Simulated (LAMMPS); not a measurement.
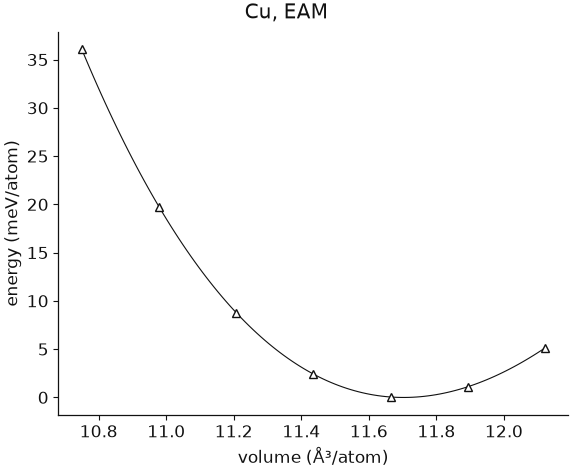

The picture above shows the energy against volume for Cu, space group P6_3/mmc (No. 194).

The given structure:
```
Cu
1.0
     2.53410    0.00000    0.00000
    -1.26705    2.19459    0.00000
     0.00000    0.00000    4.11257
Cu
2
Direct
  0.66667 0.33333 0.75000
  0.33333 0.66667 0.25000
```

Computed with LAMMPS 22 Jul 2025 update 4: interatomic potential or force field; energies at scaled volumes of the given cell, shape and fractions fixed unless a setting frees them, counted from the fit's minimum, third-order Birch-Murnaghan fit.

| setting | value |
| --- | --- |
| method | EAM |
| potentials | Cu_zhou.eam.alloy |

From this curve and the settings, what does the calculation give for the pressure at the same points?

The pressure falls from 13.53 GPa at volume 10.75 Å³/atom to −3.83 GPa at 12.12 Å³/atom, and changes sign near 11.71 Å³/atom.

| volume (Å³/atom) | pressure (GPa) |
| --- | --- |
| 10.75 | 13.53 |
| 10.98 | 9.46 |
| 11.21 | 5.97 |
| 11.44 | 3.00 |
| 11.66 | 0.42 |
| 11.89 | −1.83 |
| 12.12 | −3.83 |

Caveats: shape and atomic fractions are frozen while scaling, which makes layered, chain and framework solids too stiff.

Timing: the LAMMPS run behind this took 0.15 s on one thread of Intel Xeon Platinum 8259CL (Skylake/Cascade Lake). The command was `lmp -in in.lammps -log none -nocite`. The host was shared with other jobs, which can slow a run.
